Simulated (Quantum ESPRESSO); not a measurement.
# Unstable phonons of Si

Si (space group I4/mmm, No. 139), with a = 3.254 Å and c = 2.624 Å. The plot shows phonons computed with LDA in Quantum ESPRESSO by density-functional perturbation theory on 4 × 4 × 4 wavevectors (a plane-wave cutoff of 435 eV and 16 × 16 × 16 k-points), at the computed lattice constants.

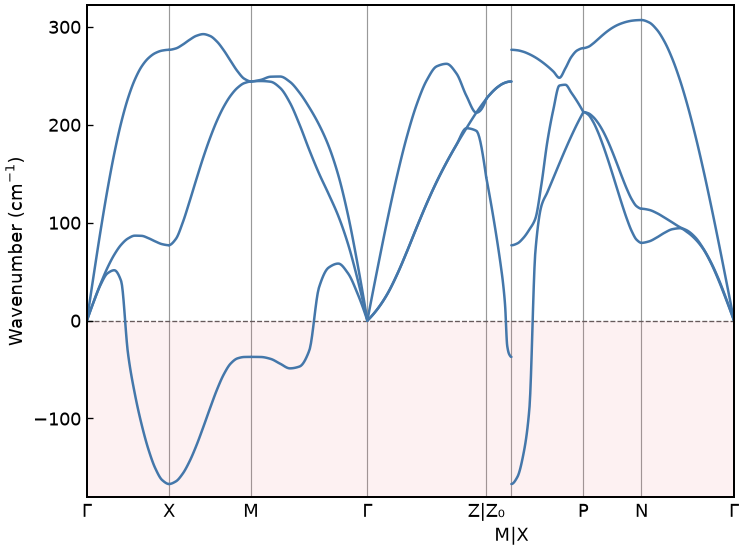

Imaginary frequencies are drawn below zero, as usual. One branch dips below zero; the softest mode has 167i cm⁻¹, at X. In the harmonic approximation the energy therefore falls when the atoms are displaced along that mode, so this structure of Si isn't a minimum of the energy with LDA. Interpolated over the whole Brillouin zone, roughly 5 % of the modes are imaginary. Whether the structure survives at higher temperature isn't settled by this: that takes anharmonic calculations.

Si normally takes another structure (Fd3̄m).

The underlying crystal structure is not the ambient form of Si, or its cell was measured under non-ambient conditions.

Measured cost of this study's runs, whether or not they are used above (LDA, Si, 1 atom, k-mesh 16×16×16, cutoff 32 Ry, q-mesh 4×4×4), on shared hosts:

| program | run | hardware | wall time |
| --- | --- | --- | --- |
| Quantum ESPRESSO's ph.x | phonons by linear response | 4 MPI ranks of Arm Neoverse V1 | 12 min |
| Quantum ESPRESSO's matdyn.x | phonon dispersion | 1 thread of Arm Neoverse V1 | 0.46 s |

Each time is that of one step. Some steps read the files of earlier runs, which need not all be listed here.

[This study's Quantum ESPRESSO runs used version 7.5.]
